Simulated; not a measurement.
# AlNH₃ (doublet): one geometry, many settings

Aim: run AlNH₃ (doublet) at one geometry under a spread of methods and options, and see what each costs and gives.

Method: the settings change from run to run; program: unnamed code, Gaussian basis.

25 further runs of the same task are left out: 4 for a known fault of the program, 8 that didn't finish, 13 set aside as unsound or not needed.

## 1. The geometry

The geometry is a PBE0/def2-TZVP stationary point (not a proven minimum).

5 atoms, charge 0, spin multiplicity 2.

Atoms are counted from 1 here; the program's logs count them from 0.

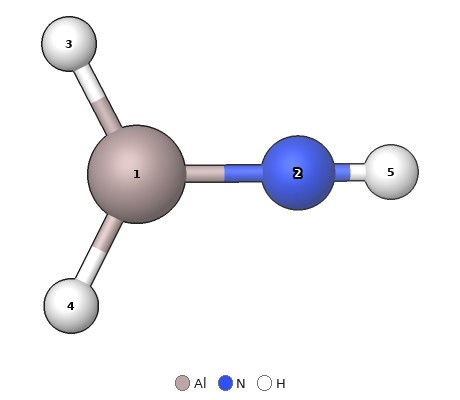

The geometry (aluminium light grey, nitrogen blue, hydrogen white); atoms are numbered from 1 in the order of the file.

## 2. CASCI(9,7)/6-31G

in.yaml reads:

```yaml
crystal:
  periodic: [false, false, false]
  atoms:
    - {symbol: Al, position_ang: [0.000000, 0.000000, 0.585096]}
    - {symbol: N, position_ang: [0.000000, 0.000000, -1.159176]}
    - {symbol: H, position_ang: [0.000000, 1.407264, 1.304973]}
    - {symbol: H, position_ang: [0.000000, -1.407264, 1.304973]}
    - {symbol: H, position_ang: [0.000000, 0.000000, -2.164038]}
basis:
  gaussian: {orbitals: 6-31G}
magnetization: {spin_polarized: false, initial_magnetization: 1}
correlation: {active_space: {window: {electrons: 9, orbitals: 7}, fixed_orbitals: true}}
accuracy: high
```

Run with:

```console
> dft run in.yaml --threads 1 --pin off --events-out ev --progress --plain --max-ram 2393MiB
```

The program printed:

```text
Functional definition: HF
  name "HF"
  cite "Fock, Z. Phys. 61, 126 (1930) doi:10.1007/BF01340294"
  parent pbe
  exchange = exact_x
  correlation = 0
662 factors; integrals over basis functions are off by at most 3.7e-9 eV
mean field evaluation 1: about -8103.6752 eV, gradient 3.4e1 eV
mean field evaluation 2: about -8103.6789 eV, gradient 3.4e1 eV
mean field evaluation 4: about -8109.0489 eV, gradient 4.7e0 eV
mean field evaluation 8: about -8109.2886 eV, gradient 1.1e-1 eV
mean field evaluation 16: about -8108.7972 eV, gradient 1.3e-1 eV
mean field evaluation 32: about -8109.2878 eV, gradient 1.8e-1 eV
mean field -8109.28860732 eV, -298.0108596456 hartree, gradient 2.2e-8 eV, S^2 0.750000; 7 other end points of the search recorded, 0 dependent functions left out
reference -8109.28860732 eV, -298.0108596456 hartree; 12, 11 occupied and 16, 17 virtual orbitals, 662 factors
state -8109.39921926 eV, -298.0149245595 hartree
Total energy: -8109.39921926 eV, -298.0149245595 hartree
```

Wall time 0.48 s (1 thread of Arm Neoverse V1, shared host).

From the report: 186 determinants; active occupations 2.00, 2.00, 2.00, 1.99, 1.00, 0.01, 0.00.

## 3. CISD/cc-pVDZ

Changes to in.yaml since step 2:

```diff
@@ -9,5 +9,5 @@
 basis:
-  gaussian: {orbitals: 6-31G}
+  gaussian: {orbitals: cc-pVDZ}
 magnetization: {spin_polarized: false, initial_magnetization: 1}
-correlation: {active_space: {window: {electrons: 9, orbitals: 7}, fixed_orbitals: true}}
-accuracy: high
+correlation: {active_space: {ras: {orbitals: [5, 1, 35], electrons: 11, max_holes: 2, max_particles: 2}, fixed_orbitals: true}}
+scf: {lower_state_search: off}
```

Same command.

The program printed:

```text
Functional definition: HF
  name "HF"
  cite "Fock, Z. Phys. 61, 126 (1930) doi:10.1007/BF01340294"
  parent pbe
  exchange = exact_x
  correlation = 0
these checks for a lower state are left out or cut short: stability, starts, cluster_reference, orbital_swaps, neighbouring_geometries, increment
446 factors; integrals over basis functions are off by at most 1.4e-3 eV
mean field evaluation 1: about -8105.3077 eV, gradient 3.3e1 eV
mean field evaluation 2: about -8105.3091 eV, gradient 3.3e1 eV
mean field evaluation 4: about -8110.6449 eV, gradient 4.7e0 eV
mean field evaluation 8: about -8110.8791 eV, gradient 1.0e-1 eV
mean field -8110.87918526 eV, -298.0693123071 hartree, gradient 2.9e-6 eV, S^2 0.750000; 0 other end points of the search recorded, 0 dependent functions left out
reference -8110.87918526 eV, -298.0693123071 hartree; 12, 11 occupied and 35, 36 virtual orbitals, 446 factors
state -8116.92320449 eV, -298.2914259170 hartree
Total energy: -8116.92320449 eV, -298.2914259170 hartree
Checks for a lower state left out: stability, starts, cluster_reference, orbital_swaps, neighbouring_geometries, increment
```

It took 3.3 s on 1 thread of Arm Neoverse V1, shared host.

From the report: 21,734 determinants.

## 4. CCSD on ROHF/def2-mTZVP

Changes to in.yaml since step 3:

```diff
@@ -9,5 +9,4 @@
 basis:
-  gaussian: {orbitals: cc-pVDZ}
+  gaussian: {orbitals: def2-mTZVP}
 magnetization: {spin_polarized: false, initial_magnetization: 1}
-correlation: {active_space: {ras: {orbitals: [5, 1, 35], electrons: 11, max_holes: 2, max_particles: 2}, fixed_orbitals: true}}
-scf: {lower_state_search: off}
+correlation: {method: ccsd, electrons: outside_noble_gas}
```

Launched as before.

The program printed:

```text
Functional definition: HF
  name "HF"
  cite "Fock, Z. Phys. 61, 126 (1930) doi:10.1007/BF01340294"
  parent pbe
  exchange = exact_x
  correlation = 0
456 factors; integrals over basis functions are off by at most 1.1e-3 eV
mean field evaluation 1: about -8103.9009 eV, gradient 4.1e1 eV
mean field evaluation 2: about -8103.9426 eV, gradient 4.1e1 eV
mean field evaluation 4: about -8110.9467 eV, gradient 6.2e0 eV
mean field evaluation 8: about -8111.3692 eV, gradient 7.4e-1 eV
mean field evaluation 16: about -8111.3774 eV, gradient 8.4e-7 eV
mean field evaluation 32: about -8110.9354 eV, gradient 2.3e-6 eV
mean field evaluation 64: about -8103.7392 eV, gradient 3.9e1 eV
mean field evaluation 96: about -8110.9354 eV, gradient 2.4e-2 eV
mean field evaluation 128: about -8102.7994 eV, gradient 6.3e-2 eV
mean field -8111.37743375 eV, -298.0876226013 hartree, gradient 8.4e-7 eV, S^2 0.750000; 7 other end points of the search recorded, 0 dependent functions left out
mean field evaluation 160: about -8111.4832 eV, gradient 5.5e-1 eV
mean field evaluation 192: about -8109.6634 eV, gradient 1.7e1 eV
determinant -8111.37743375 eV, -298.0876226013 hartree, with singles and doubles -8117.37411708 eV, -298.3079966489 hartree
determinant -8110.93544779 eV, -298.0713799169 hartree, with singles and doubles -8116.82904218 eV, -298.2879655158 hartree
determinant -8111.37743375 eV, -298.0876226013 hartree, with singles and doubles -8117.38017885 eV, -298.3082194149 hartree
determinant -8110.93544779 eV, -298.0713799169 hartree, with singles and doubles -8116.83003001 eV, -298.2880018178 hartree
6 core orbitals not correlated: weight in the atoms' cores, before any rotation towards them, 1.000 or more for the frozen orbitals, at most 0.000 for the correlated occupied ones
reference -8111.37743375 eV, -298.0876226013 hartree; 6, 5 occupied and 38, 39 virtual orbitals, 456 factors
second order -5.18390676 eV of doubles, -0.07164264 eV of singles
cycle   1  -6.00274589 eV  change   -7.9e-7 eV  update   3.0e-6
Total energy: -8117.38017965 eV, -298.3082194441 hartree
```

Wall time 3 s (1 thread of Arm Neoverse V1, shared host).

From the report: correlation -6.0027 eV; T1 0.023; largest double amplitude 0.05.

## 5. CISDT/STO-3G

Changes to in.yaml since step 4:

```diff
@@ -9,4 +9,6 @@
 basis:
-  gaussian: {orbitals: def2-mTZVP}
+  gaussian: {orbitals: STO-3G}
 magnetization: {spin_polarized: false, initial_magnetization: 1}
-correlation: {method: ccsd, electrons: outside_noble_gas}
+hamiltonian: {pseudopotentials: {relativity: scalar}}
+correlation: {active_space: {ras: {orbitals: [5, 1, 5], electrons: 11, max_holes: 3, max_particles: 3}, fixed_orbitals: true}}
+output: {forces: true}
```

Launched as before.

The program printed:

```text
Functional definition: HF
  name "HF"
  cite "Fock, Z. Phys. 61, 126 (1930) doi:10.1007/BF01340294"
  parent pbe
  exchange = exact_x
  correlation = 0
195 factors; integrals over basis functions are off by at most 2.1e-5 eV
mean field evaluation 1: about -8019.3990 eV, gradient 2.0e1 eV
mean field evaluation 2: about -8019.4091 eV, gradient 2.0e1 eV
mean field evaluation 4: about -8021.6818 eV, gradient 1.1e0 eV
mean field evaluation 8: about -8021.6882 eV, gradient 1.4e-2 eV
mean field evaluation 16: about -8021.1126 eV, gradient 5.4e-3 eV
mean field evaluation 32: about -8021.1126 eV, gradient 5.4e-3 eV
mean field -8021.68818037 eV, -294.7916033330 hartree, gradient 2.5e-6 eV, S^2 0.750000; 6 other end points of the search recorded, 0 dependent functions left out
reference -8021.68818037 eV, -294.7916033330 hartree; 12, 11 occupied and 5, 6 virtual orbitals, 195 factors
state -8023.99329474 eV, -294.8763147238 hartree
the calculation of the forces begins
Total energy: -8023.99329474 eV, -294.8763147238 hartree
Relativity: scalar
Atom 0 at     0.000000     0.000000     0.585096 Å, force     0.000000    -0.000000    -0.213407 eV/Å
Atom 1 at     0.000000     0.000000    -1.159176 Å, force    -0.000000    -0.000000     4.052486 eV/Å
Atom 2 at     0.000000     1.407264     1.304973 Å, force    -0.000000    -1.504213    -0.821384 eV/Å
Atom 3 at     0.000000    -1.407264     1.304973 Å, force    -0.000000     1.504213    -0.821384 eV/Å
Atom 4 at     0.000000     0.000000    -2.164038 Å, force     0.000000     0.000000    -2.196312 eV/Å
Dipole moment:    -0.000000    -0.000000    -0.103044 e Å
```

Wall time 1 s (1 thread of Arm Neoverse V1, shared host).

From the report: 3,669 determinants.

## 6. CCSDT(Q) on UHF/6-31G

in.yaml reads:

```yaml
crystal:
  periodic: [false, false, false]
  atoms:
    - {symbol: Al, position_ang: [0.000000, 0.000000, 0.585096]}
    - {symbol: N, position_ang: [0.000000, 0.000000, -1.159176]}
    - {symbol: H, position_ang: [0.000000, 1.407264, 1.304973]}
    - {symbol: H, position_ang: [0.000000, -1.407264, 1.304973]}
    - {symbol: H, position_ang: [0.000000, 0.000000, -2.164038]}
basis:
  gaussian: {orbitals: 6-31G}
magnetization: {spin_polarized: true, initial_magnetization: 1}
correlation: {method: ccsdt_q, electrons: valence}
scf: {lower_state_search: full}
```

The command is unchanged.

The program printed:

```text
Functional definition: HF
  name "HF"
  cite "Fock, Z. Phys. 61, 126 (1930) doi:10.1007/BF01340294"
  parent pbe
  exchange = exact_x
  correlation = 0
626 factors; integrals over basis functions are off by at most 1.8e-7 eV
mean field evaluation 1: about -8104.6308 eV, gradient 2.4e1 eV
mean field evaluation 2: about -8104.6344 eV, gradient 2.4e1 eV
mean field evaluation 4: about -8109.1211 eV, gradient 3.1e0 eV
mean field evaluation 8: about -8109.3529 eV, gradient 1.9e-1 eV
mean field evaluation 16: about -8109.3236 eV, gradient 1.1e0 eV
mean field evaluation 32: about -8109.3509 eV, gradient 1.7e-1 eV
mean field evaluation 64: about -8074.7682 eV, gradient 5.3e1 eV
mean field evaluation 96: about -8108.8381 eV, gradient 1.0e-1 eV
mean field evaluation 128: about -8107.0133 eV, gradient 5.0e0 eV
mean field evaluation 160: about -8104.4950 eV, gradient 3.4e-4 eV
mean field evaluation 192: about -8095.8730 eV, gradient 1.5e1 eV
mean field -8109.35391826 eV, -298.0132597785 hartree, gradient 3.7e-6 eV, S^2 0.765297; 9 other end points of the search recorded, 0 dependent functions left out
determinant -8109.35391826 eV, -298.0132597785 hartree, with singles and doubles -8113.26917055 eV, -298.1571426463 hartree
determinant -8108.83827151 eV, -297.9943101100 hartree, with singles and doubles -8112.59556254 eV, -298.1323880086 hartree
6 core orbitals not correlated: weight in the atoms' cores, before any rotation towards them, 1.000 or more for the frozen orbitals, at most 0.000 for the correlated occupied ones
reference -8109.35391826 eV, -298.0132597785 hartree; 6, 5 occupied and 16, 17 virtual orbitals, 626 factors
second order -3.24795137 eV of doubles, -0.00000000 eV of singles
cycle   1  -3.62195967 eV  change   -3.7e-1 eV  update   7.5e-2
cycle   2  -3.84937894 eV  change   -2.3e-1 eV  update   3.4e-2
cycle   3  -3.98173034 eV  change   -1.3e-1 eV  update   2.5e-2
cycle   4  -3.99588530 eV  change   -1.4e-2 eV  update   1.1e-2
cycle   5  -4.00087966 eV  change   -5.0e-3 eV  update   6.7e-3
cycle   6  -4.00717341 eV  change   -6.3e-3 eV  update   3.9e-3
cycle   7  -4.00943134 eV  change   -2.3e-3 eV  update   1.9e-3
cycle   8  -4.01019661 eV  change   -7.7e-4 eV  update   8.6e-4
cycle   9  -4.01069203 eV  change   -5.0e-4 eV  update   3.7e-4
cycle  10  -4.01064573 eV  change    4.6e-5 eV  update   2.1e-4
cycle  11  -4.01064669 eV  change   -9.5e-7 eV  update   1.3e-4
cycle  12  -4.01068485 eV  change   -3.8e-5 eV  update   6.6e-5
cycle  13  -4.01069861 eV  change   -1.4e-5 eV  update   3.4e-5
cycle  14  -4.01071750 eV  change   -1.9e-5 eV  update   1.7e-5
cycle  15  -4.01072079 eV  change   -3.3e-6 eV  update   9.3e-6
cycle  16  -4.01071903 eV  change    1.8e-6 eV  update   5.6e-6
cycle  17  -4.01071857 eV  change    4.6e-7 eV  update   3.1e-6
cycle  18  -4.01071902 eV  change   -4.5e-7 eV  update   1.8e-6
cycle  19  -4.01072031 eV  change   -1.3e-6 eV  update   1.1e-6
cycle  20  -4.01072089 eV  change   -5.8e-7 eV  update   5.4e-7
perturbative correction -0.00951668 eV, -0.0003497314 hartree
Total energy: -8113.37415583 eV, -298.1610007842 hartree
```

Wall time 5.5 s (1 thread of Arm Neoverse V1, shared host).

From the report: ⟨S²⟩ of the determinant 0.765 (pure doublet: 0.75); correlation -4.0202 eV; T1 0.025; largest double amplitude 0.06.

## 7. BCCD(T) on ROHF/cc-pVDZ

Changes to in.yaml since step 6:

```diff
@@ -9,5 +9,5 @@
 basis:
-  gaussian: {orbitals: 6-31G}
-magnetization: {spin_polarized: true, initial_magnetization: 1}
-correlation: {method: ccsdt_q, electrons: valence}
-scf: {lower_state_search: full}
+  gaussian: {orbitals: cc-pVDZ}
+magnetization: {spin_polarized: false, initial_magnetization: 1}
+correlation: {method: bccd_t, electrons: outside_noble_gas}
+scf: {lower_state_search: off}
```

Same command.

The program printed:

```text
Functional definition: HF
  name "HF"
  cite "Fock, Z. Phys. 61, 126 (1930) doi:10.1007/BF01340294"
  parent pbe
  exchange = exact_x
  correlation = 0
these checks for a lower state are left out or cut short: stability, starts, cluster_reference, orbital_swaps, neighbouring_geometries, increment
446 factors; integrals over basis functions are off by at most 1.4e-3 eV
mean field evaluation 1: about -8105.3077 eV, gradient 3.3e1 eV
mean field evaluation 2: about -8105.3091 eV, gradient 3.3e1 eV
mean field evaluation 4: about -8110.6449 eV, gradient 4.7e0 eV
mean field evaluation 8: about -8110.8791 eV, gradient 1.0e-1 eV
mean field -8110.87918526 eV, -298.0693123071 hartree, gradient 2.9e-6 eV, S^2 0.750000; 0 other end points of the search recorded, 0 dependent functions left out
6 core orbitals not correlated: weight in the atoms' cores, before any rotation towards them, 1.000 or more for the frozen orbitals, at most 0.000 for the correlated occupied ones
reference -8110.87918526 eV, -298.0693123071 hartree; 6, 5 occupied and 35, 36 virtual orbitals, 446 factors
second order -5.54049529 eV of doubles, -0.07174502 eV of singles
cycle   1  -6.23334627 eV  change   -6.2e-1 eV  update   6.8e-2
cycle   2  -6.45649997 eV  change   -2.2e-1 eV  update   2.6e-2
cycle   3  -6.50465522 eV  change   -4.8e-2 eV  update   1.6e-2
cycle   4  -6.49829445 eV  change    6.4e-3 eV  update   8.3e-3
cycle   5  -6.49665822 eV  change    1.6e-3 eV  update   3.4e-3
cycle   6  -6.49639652 eV  change    2.6e-4 eV  update   1.6e-3
cycle   7  -6.49659552 eV  change   -2.0e-4 eV  update   5.6e-4
cycle   8  -6.49668166 eV  change   -8.6e-5 eV  update   3.2e-4
cycle   9  -6.49664896 eV  change    3.3e-5 eV  update   1.3e-4
cycle  10  -6.49662021 eV  change    2.9e-5 eV  update   4.5e-5
cycle  11  -6.49662786 eV  change   -7.7e-6 eV  update   1.7e-5
cycle  12  -6.49662074 eV  change    7.1e-6 eV  update   6.1e-6
perturbative correction -0.14473147 eV, -0.0053187835 hartree
Total energy: -8117.52053748 eV, -298.3133774994 hartree
Checks for a lower state left out: stability, starts, cluster_reference, orbital_swaps, neighbouring_geometries, increment
```

Wall time 1.3 s (1 thread of Arm Neoverse V1, shared host).

From the report: correlation -6.6414 eV; largest double amplitude 0.04.

## 8. CCSDT on UHF/6-31G

Changes to in.yaml since step 7:

```diff
@@ -9,5 +9,4 @@
 basis:
-  gaussian: {orbitals: cc-pVDZ}
-magnetization: {spin_polarized: false, initial_magnetization: 1}
-correlation: {method: bccd_t, electrons: outside_noble_gas}
-scf: {lower_state_search: off}
+  gaussian: {orbitals: 6-31G, point_charges: [{charge: -1.00, position_ang: [4.343, -0.835, 0.625]}]}
+magnetization: {spin_polarized: true, initial_magnetization: 1}
+correlation: {method: ccsdt, electrons: outside_noble_gas, diis_vectors: 2}
```

Launched as before.

The program printed:

```text
Functional definition: HF
  name "HF"
  cite "Fock, Z. Phys. 61, 126 (1930) doi:10.1007/BF01340294"
  parent pbe
  exchange = exact_x
  correlation = 0
626 factors; integrals over basis functions are off by at most 1.8e-7 eV
mean field evaluation 1: about -8104.5731 eV, gradient 2.5e1 eV
mean field evaluation 2: about -8104.5767 eV, gradient 2.5e1 eV
mean field evaluation 4: about -8109.2637 eV, gradient 3.2e0 eV
mean field evaluation 8: about -8109.5134 eV, gradient 2.0e-1 eV
mean field evaluation 16: about -8107.2887 eV, gradient 1.9e1 eV
mean field evaluation 32: about -8109.5028 eV, gradient 5.1e-1 eV
mean field evaluation 64: about -8109.0868 eV, gradient 2.3e-1 eV
mean field evaluation 96: about -8104.4418 eV, gradient 1.9e-2 eV
mean field -8109.51457944 eV, -298.0191639680 hartree, gradient 1.6e-6 eV, S^2 0.763411; 5 other end points of the search recorded, 0 dependent functions left out
determinant -8109.51457944 eV, -298.0191639680 hartree, with singles and doubles -8113.40211713 eV, -298.1620283429 hartree
determinant -8109.08696603 eV, -298.0034494652 hartree, with singles and doubles -8112.83086098 eV, -298.1410350667 hartree
6 core orbitals not correlated: weight in the atoms' cores, before any rotation towards them, 1.000 or more for the frozen orbitals, at most 0.000 for the correlated occupied ones
reference -8109.51457944 eV, -298.0191639680 hartree; 6, 5 occupied and 16, 17 virtual orbitals, 626 factors
second order -3.22686820 eV of doubles, -0.00000000 eV of singles
cycle   1  -3.60253195 eV  change   -3.8e-1 eV  update   7.3e-2
cycle   2  -3.82778039 eV  change   -2.3e-1 eV  update   3.3e-2
cycle   3  -3.95131825 eV  change   -1.2e-1 eV  update   2.3e-2
cycle   4  -3.96821283 eV  change   -1.7e-2 eV  update   1.1e-2
cycle   5  -3.97787968 eV  change   -9.7e-3 eV  update   7.3e-3
cycle   6  -3.98021716 eV  change   -2.3e-3 eV  update   4.4e-3
cycle   7  -3.98002311 eV  change    1.9e-4 eV  update   2.7e-3
cycle   8  -3.98000906 eV  change    1.4e-5 eV  update   1.7e-3
cycle   9  -3.97924462 eV  change    7.6e-4 eV  update   9.1e-4
cycle  10  -3.97896504 eV  change    2.8e-4 eV  update   6.0e-4
cycle  11  -3.97858220 eV  change    3.8e-4 eV  update   4.1e-4
cycle  12  -3.97834027 eV  change    2.4e-4 eV  update   3.3e-4
cycle  13  -3.97807546 eV  change    2.6e-4 eV  update   2.7e-4
cycle  14  -3.97788614 eV  change    1.9e-4 eV  update   2.3e-4
cycle  15  -3.97772449 eV  change    1.6e-4 eV  update   1.8e-4
cycle  16  -3.97764513 eV  change    7.9e-5 eV  update   1.5e-4
cycle  17  -3.97759232 eV  change    5.3e-5 eV  update   1.2e-4
cycle  18  -3.97759001 eV  change    2.3e-6 eV  update   1.0e-4
cycle  19  -3.97758402 eV  change    6.0e-6 eV  update   8.3e-5
cycle  20  -3.97760417 eV  change   -2.0e-5 eV  update   6.7e-5
cycle  21  -3.97761878 eV  change   -1.5e-5 eV  update   5.3e-5
cycle  22  -3.97764601 eV  change   -2.7e-5 eV  update   4.1e-5
cycle  23  -3.97766375 eV  change   -1.8e-5 eV  update   3.1e-5
cycle  24  -3.97768567 eV  change   -2.2e-5 eV  update   2.4e-5
cycle  25  -3.97769925 eV  change   -1.4e-5 eV  update   1.9e-5
cycle  26  -3.97771155 eV  change   -1.2e-5 eV  update   1.5e-5
cycle  27  -3.97771976 eV  change   -8.2e-6 eV  update   1.3e-5
cycle  28  -3.97772698 eV  change   -7.2e-6 eV  update   1.2e-5
cycle  29  -3.97773070 eV  change   -3.7e-6 eV  update   1.1e-5
cycle  30  -3.97773459 eV  change   -3.9e-6 eV  update   1.0e-5
cycle  31  -3.97773653 eV  change   -1.9e-6 eV  update   9.7e-6
cycle  32  -3.97773859 eV  change   -2.1e-6 eV  update   8.8e-6
cycle  33  -3.97773819 eV  change    4.0e-7 eV  update   7.8e-6
cycle  34  -3.97773750 eV  change    6.9e-7 eV  update   6.6e-6
cycle  35  -3.97773456 eV  change    2.9e-6 eV  update   5.3e-6
cycle  36  -3.97773259 eV  change    2.0e-6 eV  update   4.1e-6
cycle  37  -3.97773032 eV  change    2.3e-6 eV  update   3.1e-6
cycle  38  -3.97772924 eV  change    1.1e-6 eV  update   2.5e-6
cycle  39  -3.97772801 eV  change    1.2e-6 eV  update   2.1e-6
cycle  40  -3.97772747 eV  change    5.4e-7 eV  update   1.9e-6
cycle  41  -3.97772684 eV  change    6.3e-7 eV  update   1.7e-6
cycle  42  -3.97772649 eV  change    3.5e-7 eV  update   1.6e-6
cycle  43  -3.97772607 eV  change    4.2e-7 eV  update   1.5e-6
cycle  44  -3.97772586 eV  change    2.1e-7 eV  update   1.4e-6
cycle  45  -3.97772556 eV  change    3.0e-7 eV  update   1.3e-6
Total energy: -8113.49230500 eV, -298.1653426860 hartree
```

Wall time 6.5 s (1 thread of Arm Neoverse V1, shared host).

From the report: ⟨S²⟩ of the determinant 0.763 (pure doublet: 0.75); correlation -3.9777 eV; T1 0.024; largest double amplitude 0.05.

(Part 1 of 2 ends here.)
